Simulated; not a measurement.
CH2GaS (charge +1): single-point calculation

- system: CH2GaS, charge +1
- method: RKS B3LYP-D4/def2-TZVPP

The geometry comes from this level: PBE0-D4/def2-TZVP.

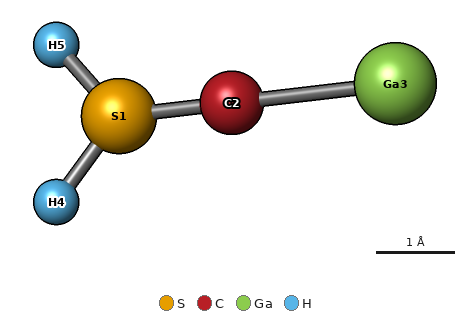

Fig. 1: The structure (ball-and-stick view, seen at a tilt; atoms are numbered from 1 in the order of the input). Sticks mark near contacts.

Input file:
```yaml
crystal:
  periodic: [false, false, false]
  atoms:
    - {symbol: S, position_ang: [-0.474405, 0.370801, -0.359898]}
    - {symbol: C, position_ang: [0.570063, -0.445749, 0.434213]}
    - {symbol: Ga, position_ang: [2.084633, -1.629747, 1.584696]}
    - {symbol: H, position_ang: [-1.687309, -0.036051, -0.855938]}
    - {symbol: H, position_ang: [-0.423391, 1.686023, -0.747593]}
basis:
  gaussian: {orbitals: def2-TZVPP}
total_charge: 1
hamiltonian: {xc: {name: B3LYP}, dispersion: d4}
```

Command:
```bash
dft run in.yaml --threads 2 --pin off --events-out ev --progress --plain --max-ram 4352MiB
```

Log:
```
Functional definition: B3LYP
  name "B3LYP"
  cite "Stephens, Devlin, Chabalowski & Frisch, J. Phys. Chem. 98, 11623 (1994) doi:10.1021/j100096a001"
  cite "Becke, Phys. Rev. A 38, 3098 (1988) doi:10.1103/PhysRevA.38.3098"
  cite "Lee, Yang & Parr, Phys. Rev. B 37, 785 (1988) doi:10.1103/PhysRevB.37.785"
  cite "Vosko, Wilk & Nusair, Can. J. Phys. 58, 1200 (1980) doi:10.1139/p80-159"
  parameter a0 = 0.2
  parameter ax = 0.72
  parameter ac = 0.81
  exchange = (1 - a0 - ax)*slater_x + ax*b88_x + a0*exact_x
  correlation = (1 - ac)*vwn_rpa_c + ac*lyp_c
997 factors; their error is unknown
mean field evaluation 1: about -64228.4603 eV, gradient 1.1e2 eV
mean field evaluation 2: about -63992.1994 eV, gradient 2.3e2 eV
mean field evaluation 4: about -64263.2819 eV, gradient 6.1e1 eV
mean field evaluation 8: about -64273.9543 eV, gradient 1.1e-1 eV
mean field evaluation 16: about -64274.1098 eV, gradient 1.4e-4 eV
mean field -64274.10978192 eV, -2362.0299679292 hartree, gradient 5.4e-5 eV, S^2 0.000000; 0 other end points of the search recorded, 0 dependent functions left out
reference -64274.11001038 eV, -2362.0299763250 hartree; 27, 27 occupied and 122, 122 virtual orbitals, 997 factors
Total energy: -64274.27482838 eV, -2362.0360332747 hartree
```

Results in brief:

```tsv
quantity	value
outcome	converged
total energy	−64274.2748 eV
mean-field energy	−64274.1100 eV
dispersion energy	−0.1648 eV
SCF solution under orbital rotations	stable
hardware	2 threads of Arm Neoverse V2, 95 GiB of memory available, shared host
wall time	2.2 s (CPU time 4.3 s)
peak memory	0.35 GiB
```
